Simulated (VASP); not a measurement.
# VSe2 with PBEsol + U: from relaxation to properties, part 13 of 15

What structure does VSe2 take at this level, and what are its properties? The start is a computed cell from the Materials Project.

VASP 6.6.1, plane waves and PAW; the level of theory is named at each step.

Still holding for the runs below: The magnetic order comes from the search above, where another run lay slightly lower; longer or canted patterns were not tried. The cell is doubled for it, so bands and modes from the zone boundary of the chemical cell fold onto Γ and the labels are those of the larger cell.

So far. Step 17 (Volume scan with PBEsol + U, volume scale 1.02): The run ends at a pressure of -1.53 GPa, with forces up to 0.19 eV/Å.

## 18. Volume scan with PBEsol + U, volume scale 1.04

Level of this step: PBEsol, DFT+U (V d 5 eV), spin-polarised from an antiferromagnetic start; plane waves and PAW (V_sv, Se) (VASP).

Input file INCAR:

```
SYSTEM = VSe2
PREC = Accurate
ENCUT = 400
EDIFF = 1E-06
NELM = 100
ISMEAR = 0
SIGMA = 0.05
LREAL = .FALSE.
ALGO = Normal
GGA = PS
NBANDS = 34
ISPIN = 2
MAGMOM = 1.456 -1.456 0.068 -0.068 -0.068 0.068
LDAU = .TRUE.
LDAUTYPE = 2
LDAUL = 2 -1
LDAUU = 5 0
LDAUJ = 0 0
LDAUPRINT = 1
LASPH = .TRUE.
LMAXMIX = 4
LORBIT = 11
LWAVE = .FALSE.
LCHARG = .FALSE.
KPAR = 8
ISIF = 2
```

Input file POSCAR:

```
VSe2
1.0
    7.0442156699     -0.0725593889      0.0358053691
    1.7296347804      2.9958153182      0.0000000000
    3.5542465876     -0.0548350119      6.2723087012
V Se
2 4
Direct
    0.0000000000      0.0000000000      0.0000000000
    0.5000000000      0.0000000000      0.0000000000
    0.7951114579      0.3302464100      0.7492842642
    0.2951114579      0.3302464100      0.7492842642
    0.7048885421      0.6697535900      0.2507157358
    0.2048885421      0.6697535900      0.2507157358
```

Input file KPOINTS:

```
Automatic mesh
0
Gamma
9 9 9
0 0 0
```

Potentials, in the order of the species: V_sv and Se (PBE family, release 64).

Run with:

```console
> mpirun -np 8 vasp_std
```

The program printed:

```text
[... set-up lines as in an earlier step ...]
 entering main loop
       N       E                     dE             d eps       ncg     rms          rms(c)
DAV:   1     0.423022617187E+03    0.42302E+03   -0.21875E+04 32384   0.114E+03
DAV:   2    -0.868535318561E+00   -0.42389E+03   -0.40598E+03 31914   0.344E+02
DAV:   3    -0.363379361813E+02   -0.35469E+02   -0.34381E+02 35900   0.889E+01
DAV:   4    -0.372766350604E+02   -0.93870E+00   -0.93271E+00 33800   0.134E+01
[...]
DAV:  28    -0.300485691118E+02   -0.27277E-05   -0.26972E-05 29236   0.364E-02    0.355E-03
DAV:  29    -0.300485698926E+02   -0.78072E-06   -0.15769E-05 28768   0.264E-02    0.292E-03
DAV:  30    -0.300485703798E+02   -0.48726E-06   -0.10463E-06 18184   0.799E-03
   1 F= -.30048570E+02 E0= -.30047904E+02  d E =-.133293E-02  mag=     0.0000
```

It took 4.2 min on 8 MPI ranks of Intel Xeon 6975P-C (Granite Rapids), shared host; peak memory 7.3 GiB.

OUTCAR, selected parts (step 18):

```text
  Total       -2.3098866     -2.4308809     -2.5520709     -0.1047841     -0.0351074      0.0612623
  in kB      -27.8745212    -29.3346182    -30.7970760     -1.2644810     -0.4236579      0.7392818
  external PRESSURE =     -29.3354051 kB  Pullay stress =       0.0000000 kB

 POSITION                                       TOTAL-FORCE (eV/Angst)
 -----------------------------------------------------------------------------------
      0.00000      0.00000      0.00000        -0.000000      0.000000      0.000000
      3.52211     -0.03628      0.01790        -0.000000      0.000000      0.000000
      8.83528      0.89058      4.72821        -0.002794      0.001613      0.364033
      5.31318      0.92686      4.71031        -0.002794      0.001613      0.364033
      7.01492      1.94156      1.59781         0.002794     -0.001613     -0.364033
      3.49281      1.97784      1.57990         0.002794     -0.001613     -0.364033
 -----------------------------------------------------------------------------------
    total drift:                                0.000000      0.000000      0.000000

  FREE ENERGIE OF THE ION-ELECTRON SYSTEM (eV)
  ---------------------------------------------------
  free  energy   TOTEN  =       -30.0485703798 eV

  energy  without entropy=      -30.0472374489  energy(sigma->0) =      -30.04790391

 magnetization (x)
# of ion       s       p       d       tot
------------------------------------------
    1        0.014   0.012   1.480   1.506
    2       -0.014  -0.012  -1.480  -1.506
    3        0.002   0.076  -0.002   0.076
    4       -0.002  -0.076   0.002  -0.076
    5       -0.002  -0.076   0.002  -0.076
    6        0.002   0.076  -0.002   0.076
--------------------------------------------------
tot          0.000   0.000   0.000   0.000

[... 1 part as in an earlier step ...]

[... 2 further parts left out ...]
[key lines of the parts left out:]
E-fermi :   4.1959
```

The pressure falls from -1.53 to -2.93 GPa.

The run ends at a pressure of -2.93 GPa, with forces up to 0.36 eV/Å.

## 19. Volume scan with PBEsol + U, volume scale 1.06

A prediction first. A parabola through the 6 pressures of evenly scaled cells so far, P = 0.03 -82.6 t +184 t² GPa with t = ln(V/V₁) and V₁ the volume at scale 1, gives -4.16 GPa at t = +0.0583.

INCAR is that of step 18.

Changes to POSCAR since step 18:

```diff
@@ -2,5 +2,5 @@
 1.0
-    7.0442156699     -0.0725593889      0.0358053691
-    1.7296347804      2.9958153182      0.0000000000
-    3.5542465876     -0.0548350119      6.2723087012
+    7.0890844953     -0.0730215631      0.0360334350
+    1.7406518594      3.0148974589      0.0000000000
+    3.5768857113     -0.0551842889      6.3122607892
 V Se
```

KPOINTS is that of step 18.

Run with:

```console
> mpirun -np 8 vasp_std
```

The program printed:

```text
[... set-up lines as in an earlier step ...]
 entering main loop
       N       E                     dE             d eps       ncg     rms          rms(c)
DAV:   1     0.419573794500E+03    0.41957E+03   -0.21847E+04 32600   0.114E+03
DAV:   2    -0.102249938258E+01   -0.42060E+03   -0.40252E+03 32210   0.341E+02
DAV:   3    -0.364433827926E+02   -0.35421E+02   -0.34414E+02 35838   0.883E+01
DAV:   4    -0.373890644643E+02   -0.94568E+00   -0.94116E+00 33868   0.134E+01
[...]
DAV:  27    -0.299971659535E+02   -0.16864E-04   -0.45364E-05 32696   0.428E-02    0.663E-03
DAV:  28    -0.299971690662E+02   -0.31127E-05   -0.34407E-06 24240   0.122E-02    0.364E-03
DAV:  29    -0.299971698516E+02   -0.78543E-06   -0.50084E-06 25860   0.192E-02
   1 F= -.29997170E+02 E0= -.29996531E+02  d E =-.127716E-02  mag=     0.0000
```

Elapsed: 4.1 min, on 8 MPI ranks; peak memory 7.4 GiB.

From OUTCAR (step 19):

```text
  Total       -3.3811001     -3.5357245     -3.7031478     -0.1339087     -0.0510114      0.0887826
  in kB      -40.0315363    -41.8622579    -43.8445153     -1.5854514     -0.6039649      1.0511683
  external PRESSURE =     -41.9127698 kB  Pullay stress =       0.0000000 kB

 POSITION                                       TOTAL-FORCE (eV/Angst)
 -----------------------------------------------------------------------------------
      0.00000      0.00000      0.00000        -0.000000      0.000000     -0.000000
      3.54454     -0.03651      0.01802         0.000000     -0.000000     -0.000000
      8.89156      0.89625      4.75833        -0.006753      0.003899      0.526722
      5.34702      0.93276      4.74031        -0.006753      0.003899      0.526722
      7.05960      1.95393      1.60798         0.006753     -0.003899     -0.526722
      3.51506      1.99044      1.58997         0.006753     -0.003899     -0.526722
 -----------------------------------------------------------------------------------
    total drift:                                0.000000      0.000000      0.000000

  FREE ENERGIE OF THE ION-ELECTRON SYSTEM (eV)
  ---------------------------------------------------
  free  energy   TOTEN  =       -29.9971698516 eV

  energy  without entropy=      -29.9958926957  energy(sigma->0) =      -29.99653127

 magnetization (x)
# of ion       s       p       d       tot
------------------------------------------
    1        0.015   0.012   1.506   1.533
    2       -0.015  -0.012  -1.506  -1.533
    3        0.002   0.080  -0.002   0.080
    4       -0.002  -0.080   0.002  -0.080
    5       -0.002  -0.080   0.002  -0.080
    6        0.002   0.080  -0.002   0.080
--------------------------------------------------
tot          0.000   0.000  -0.000  -0.000

[... 1 part as in an earlier step ...]

[... 2 further parts left out ...]
[key lines of the parts left out:]
E-fermi :   4.0039
```

Spin moment in the PAW sphere by atom:

```csv
atom,spin moment in the PAW sphere (μB)
V1,1.53
V2,-1.53
Se3,0.08
Se4,-0.08
Se5,-0.08
Se6,0.08
```

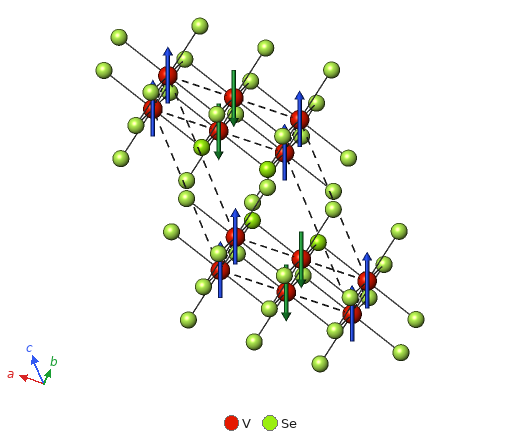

Spin moment in the PAW sphere as arrows, the longest 1.53 μB. Up and down stand for the sign. Arrows give size and sign along the axis of quantisation, drawn up and down the page. The two directions have two colours. Some periodic images of atoms are drawn too.

The pressure falls from -2.93 to -4.19 GPa. The parabola predicted -4.16 GPa, +0.03 GPa off.

## 20. The series together

Times are for 8 MPI ranks of Intel Xeon 6975P-C (Granite Rapids), shared host. The runs compared:

```csv
no.,volume scale,energy above the lowest point (meV/atom),pressure (GPa),time,memory (GiB)
1,0.94,25.25,5.842,3.3 min,6.8
2,0.96,11.58,3.694,3.3 min,6.9
3,0.98,3.34,1.768,3.7 min,7.0
4,1,0,0.02833,3.9 min,7.1
5,1.02,1.05,-1.533,3.9 min,7.2
6,1.04,6.05,-2.934,4.2 min,7.3
7,1.06,14.61,-4.191,4.1 min,7.4
```

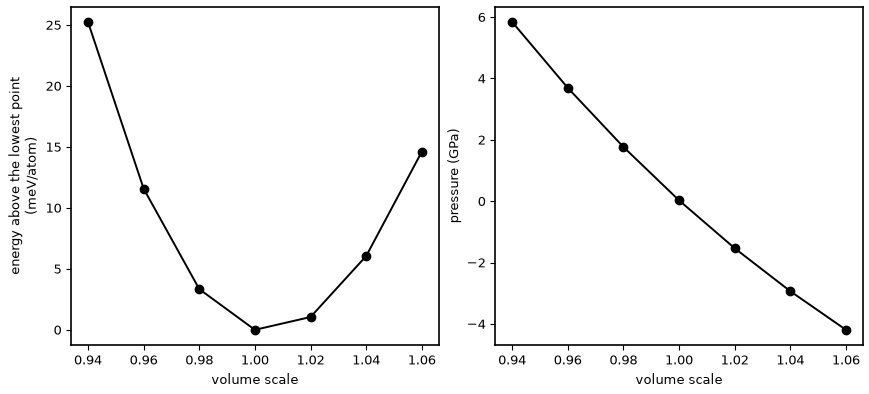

The series as plots.

## 21. Fit for PBEsol + U

This step: Birch-Murnaghan fit, PBEsol, DFT+U (V d 5 eV); plane waves and PAW (VASP 6.6.1).

Derived from the runs above.

This step gave:

```
pressure derivative of the bulk modulus : 4.319
r.m.s. error of the fit                 : 1.83e-6 eV/atom
minimum inside the sampled range        : yes
bulk modulus                            : 80.92 GPa
equilibrium volume of the fit           : 21.38 Å³/atom
```

Table of energy above the fitted minimum by volume:

```csv
volume (Å³/atom),energy above the fitted minimum (eV/atom)
20.00,0.0254
20.43,0.0117
20.85,0.00347
21.28,1.3e-4
21.70,0.00118
22.13,0.00618
22.55,0.0147
```

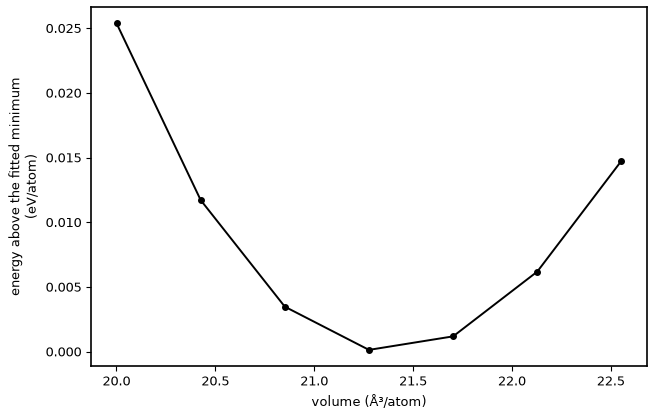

Energy above the fitted minimum, plotted against volume.

The fitted volume lies +0.49 % from the relaxed one. At a finite cutoff and mesh the minimum of the energy and the zero of the stress don't quite coincide, and the relaxation stops at a threshold. The atoms bear forces along the scan, since they were held; freeing them would lower the modulus.

## 22. Core levels (PBEsol + U)

This step: PBEsol, DFT+U (V d 5 eV), spin-polarised from an antiferromagnetic start; plane waves and PAW (V_sv, Se) (VASP 6.6.1).

Core levels shift with the potential at each site, so they tell like atoms on unlike sites apart.

Changes to INCAR since step 19:

```diff
@@ -25,2 +25,2 @@
 KPAR = 8
-ISIF = 2
+ICORELEVEL = 1
```

Changes to POSCAR since step 19:

```diff
@@ -2,5 +2,5 @@
 1.0
-    7.0890844953     -0.0730215631      0.0360334350
-    1.7406518594      3.0148974589      0.0000000000
-    3.5768857113     -0.0551842889      6.3122607892
+    6.9527219935     -0.0716169525      0.0353403117
+    1.7071694482      2.9569042215      0.0000000000
+    3.5080823158     -0.0541227883      6.1908409255
 V Se
```

KPOINTS is that of step 19.

Run with:

```console
> mpirun -np 8 vasp_std
```

The program printed:

```text
[... set-up lines as in an earlier step ...]
 entering main loop
       N       E                     dE             d eps       ncg     rms          rms(c)
[... 28 cycles as in an earlier step ...]
   1 F= -.30084894E+02 E0= -.30084201E+02  d E =-.138555E-02  mag=     0.0000
```

Wall time 4.2 min (8 MPI ranks); peak memory 7.1 GiB; 29 min of CPU time.

OUTCAR, selected parts (step 22):

```text
   NELECT =      50.0000    total number of electrons

atom =   1  type =  1  l = 2

 onsite density matrix

spin component  1

  0.3593 -0.0702  0.1939 -0.0050 -0.0760
 -0.0702  0.3697 -0.0650 -0.0352 -0.0861
  0.1939 -0.0650  0.7437  0.1126 -0.1119
 -0.0050 -0.0352  0.1126  0.4104 -0.0702
 -0.0760 -0.0861 -0.1119 -0.0702  0.2715

spin component  2

 occupancies and eigenvectors

  o =  0.0405  v =  0.0000  0.0000  0.0000  0.0000  0.0000 -0.3284  0.1103 -0.8986 -0.1911  0.1896      0.0000  0.0000  0.0000  0.0000  0.0000  0.0000  0.0000  0.0000  0.0000  0.0000
  o =  0.0635  v =  0.0000  0.0000  0.0000  0.0000  0.0000  0.6145 -0.2770 -0.4354  0.4797 -0.3548      0.0000  0.0000  0.0000  0.0000  0.0000  0.0000  0.0000  0.0000  0.0000  0.0000
  o =  0.0685  v =  0.0000  0.0000  0.0000  0.0000  0.0000  0.4285  0.4462 -0.0000  0.2576  0.7422      0.0000  0.0000  0.0000  0.0000  0.0000  0.0000  0.0000  0.0000  0.0000  0.0000
  o =  0.1481  v = -0.4233 -0.4609  0.0000 -0.2661 -0.7332  0.0000  0.0000  0.0000  0.0000  0.0000      0.0000  0.0000  0.0000  0.0000  0.0000  0.0000  0.0000  0.0000  0.0000  0.0000
  o =  0.2599  v =  0.0000  0.0000  0.0000  0.0000  0.0000  0.5143  0.4014 -0.0535 -0.6952 -0.2969      0.0000  0.0000  0.0000  0.0000  0.0000  0.0000  0.0000  0.0000  0.0000  0.0000
  o =  0.2862  v =  0.7355 -0.1111 -0.4788  0.1925 -0.4247  0.0000  0.0000  0.0000  0.0000  0.0000      0.0000  0.0000  0.0000  0.0000  0.0000  0.0000  0.0000  0.0000  0.0000  0.0000
  o =  0.2868  v =  0.0000  0.0000  0.0000  0.0000  0.0000 -0.2576  0.7422 -0.0000  0.4285 -0.4462      0.0000  0.0000  0.0000  0.0000  0.0000  0.0000  0.0000  0.0000  0.0000  0.0000
  o =  0.3987  v = -0.2812 -0.4676 -0.1418  0.8099  0.1623  0.0000  0.0000  0.0000  0.0000  0.0000      0.0000  0.0000  0.0000  0.0000  0.0000  0.0000  0.0000  0.0000  0.0000  0.0000
  o =  0.4290  v =  0.2661 -0.7332 -0.0000 -0.4233  0.4609  0.0000  0.0000  0.0000  0.0000  0.0000      0.0000  0.0000  0.0000  0.0000  0.0000  0.0000  0.0000  0.0000  0.0000  0.0000
  o =  0.8926  v = -0.3605  0.1379 -0.8664 -0.2389  0.2081  0.0000  0.0000  0.0000  0.0000  0.0000      0.0000  0.0000  0.0000  0.0000  0.0000  0.0000  0.0000  0.0000  0.0000  0.0000

atom =   2  type =  1  l = 2

 onsite density matrix

spin component  1

spin component  2

 occupancies and eigenvectors

  o =  0.0405  v = -0.3284  0.1103 -0.8986 -0.1911  0.1896  0.0000  0.0000  0.0000  0.0000  0.0000      0.0000  0.0000  0.0000  0.0000  0.0000  0.0000  0.0000  0.0000  0.0000  0.0000
  o =  0.0635  v =  0.6145 -0.2770 -0.4354  0.4797 -0.3548  0.0000  0.0000  0.0000  0.0000  0.0000      0.0000  0.0000  0.0000  0.0000  0.0000  0.0000  0.0000  0.0000  0.0000  0.0000
  o =  0.0685  v =  0.4285  0.4462 -0.0000  0.2576  0.7422  0.0000  0.0000  0.0000  0.0000  0.0000      0.0000  0.0000  0.0000  0.0000  0.0000  0.0000  0.0000  0.0000  0.0000  0.0000
  o =  0.1481  v =  0.0000  0.0000  0.0000  0.0000  0.0000 -0.4233 -0.4609  0.0000 -0.2661 -0.7332      0.0000  0.0000  0.0000  0.0000  0.0000  0.0000  0.0000  0.0000  0.0000  0.0000
  o =  0.2599  v =  0.5143  0.4014 -0.0535 -0.6952 -0.2969  0.0000  0.0000  0.0000  0.0000  0.0000      0.0000  0.0000  0.0000  0.0000  0.0000  0.0000  0.0000  0.0000  0.0000  0.0000
  o =  0.2862  v =  0.0000  0.0000  0.0000  0.0000  0.0000  0.7355 -0.1111 -0.4788  0.1925 -0.4247      0.0000  0.0000  0.0000  0.0000  0.0000  0.0000  0.0000  0.0000  0.0000  0.0000
  o =  0.2868  v = -0.2576  0.7422 -0.0000  0.4285 -0.4462  0.0000  0.0000  0.0000  0.0000  0.0000      0.0000  0.0000  0.0000  0.0000  0.0000  0.0000  0.0000  0.0000  0.0000  0.0000
  o =  0.3987  v =  0.0000  0.0000  0.0000  0.0000  0.0000 -0.2812 -0.4676 -0.1418  0.8099  0.1623      0.0000  0.0000  0.0000  0.0000  0.0000  0.0000  0.0000  0.0000  0.0000  0.0000
  o =  0.4290  v =  0.0000  0.0000  0.0000  0.0000  0.0000  0.2661 -0.7332 -0.0000 -0.4233  0.4609      0.0000  0.0000  0.0000  0.0000  0.0000  0.0000  0.0000  0.0000  0.0000  0.0000
  o =  0.8926  v =  0.0000  0.0000  0.0000  0.0000  0.0000 -0.3605  0.1379 -0.8664 -0.2389  0.2081      0.0000  0.0000  0.0000  0.0000  0.0000  0.0000  0.0000  0.0000  0.0000  0.0000

 the core state eigenenergies are
   1-  1s  -5355.2606  2s   -593.7582  2p   -494.2527
   2-  1s  -5355.2606  2s   -593.7582  2p   -494.2527
   3-  1s -12492.5892  2s  -1596.1143  2p  -1402.4611  3s   -202.8287  3p   -142.3014
       3d    -42.4921
   4-  1s -12492.5892  2s  -1596.1143  2p  -1402.4611  3s   -202.8287  3p   -142.3014
       3d    -42.4921
   5-  1s -12492.5892  2s  -1596.1143  2p  -1402.4611  3s   -202.8287  3p   -142.3014
       3d    -42.4921
   6-  1s -12492.5892  2s  -1596.1143  2p  -1402.4611  3s   -202.8287  3p   -142.3014
       3d    -42.4921

 E-fermi :   4.6065

 spin component 1
 k-point     1 :       0.0000    0.0000    0.0000
  band No.  band energies     occupation
    ...
     20       2.9534      1.00000
     21       3.1904      1.00000
     22       3.8398      1.00000
     23       3.9801      1.00000
     24       4.5542      0.93035
     25       5.2019      0.00000
     26       5.2573      0.00000
     27       5.4404      0.00000
     28       5.9427      0.00000
     29       6.3091      0.00000
    ...

 k-point     2 :       0.1111    0.0000    0.0000
  band No.  band energies     occupation
    ...
     20       2.8231      1.00000
     21       3.0816      1.00000
     22       3.8209      1.00000
     23       4.0123      1.00000
     24       4.5057      0.99783
     25       4.9802      0.00000
     26       5.0022      0.00000
     27       5.5795      0.00000
     28       5.9883      0.00000
     29       6.3842      0.00000
    ...

[... 15 parts as in an earlier step ...]

[... 7 further parts left out ...]
```

These are scalar-relativistic Kohn-Sham levels of the ground state, with no core hole, so they are not binding energies.

This step gave:

```
SCF cycles              : 28
free energy (TOTEN)     : -30.08 eV
energy at zero smearing : -30.08 eV
Fermi energy            : 4.606 eV
pressure                : 0.02833 GPa
```

Spin moment in the PAW sphere by atom:

```csv
atom,spin moment in the PAW sphere (μB)
V1,1.46
V2,-1.46
Se3,0.07
Se4,-0.07
Se5,-0.07
Se6,0.07
```

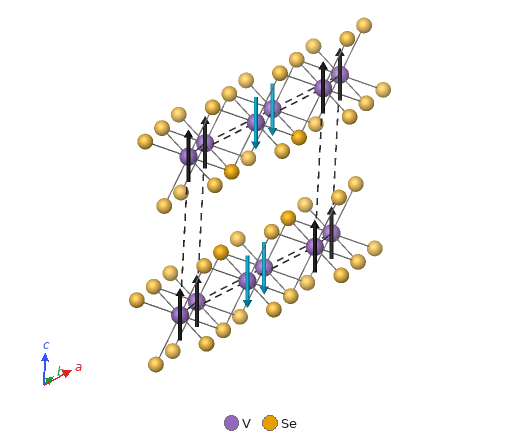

Spin moment in the PAW sphere as arrows, the longest 1.46 μB. Up and down stand for the sign. Arrows give size and sign along the axis of quantisation, drawn up and down the page. The two directions have two colours. Some periodic images of atoms are drawn too.

Kohn-Sham core levels. Core levels, by row:

```csv
atom,shell,level below the Fermi level (eV)
V1,1s,5360
V1,2s,598.4
V1,2p,498.9
V2,1s,5360
V2,2s,598.4
V2,2p,498.9
Se3,1s,12497
Se3,2s,1601
Se3,2p,1407
Se3,3s,207.4
Se3,3p,146.9
Se3,3d,47.1
Se4,1s,12497
Se4,2s,1601
Se4,2p,1407
Se4,3s,207.4
Se4,3p,146.9
Se4,3d,47.1
Se5,1s,12497
Se5,2s,1601
Se5,2p,1407
Se5,3s,207.4
Se5,3p,146.9
Se5,3d,47.1
Se6,1s,12497
Se6,2s,1601
Se6,2p,1407
Se6,3s,207.4
Se6,3p,146.9
Se6,3d,47.1
```

Atoms of one element give levels within 0.1 eV of each other.

(Part 13 of 15 ends here.)

[Lines on the potential files, build, host, timing and source positions are cut from VASP's logs without a mark.]

[Logs are printed without paths, hosts, clocks, repeated set-up lines and the standing remarks that a program may print on its own settings, such as how far it seeks lower states.]

[Hosts, paths, dates, database ids (printed as entryN), source tags and the programs' standing remarks are cut or masked in the printed files.]

[A measured line is paired with the nearest computed mode of its activity, which favours agreement.]

[In band tables of VASP the shares of atoms and orbitals are scaled to a sum of 1 inside the atoms' spheres.]
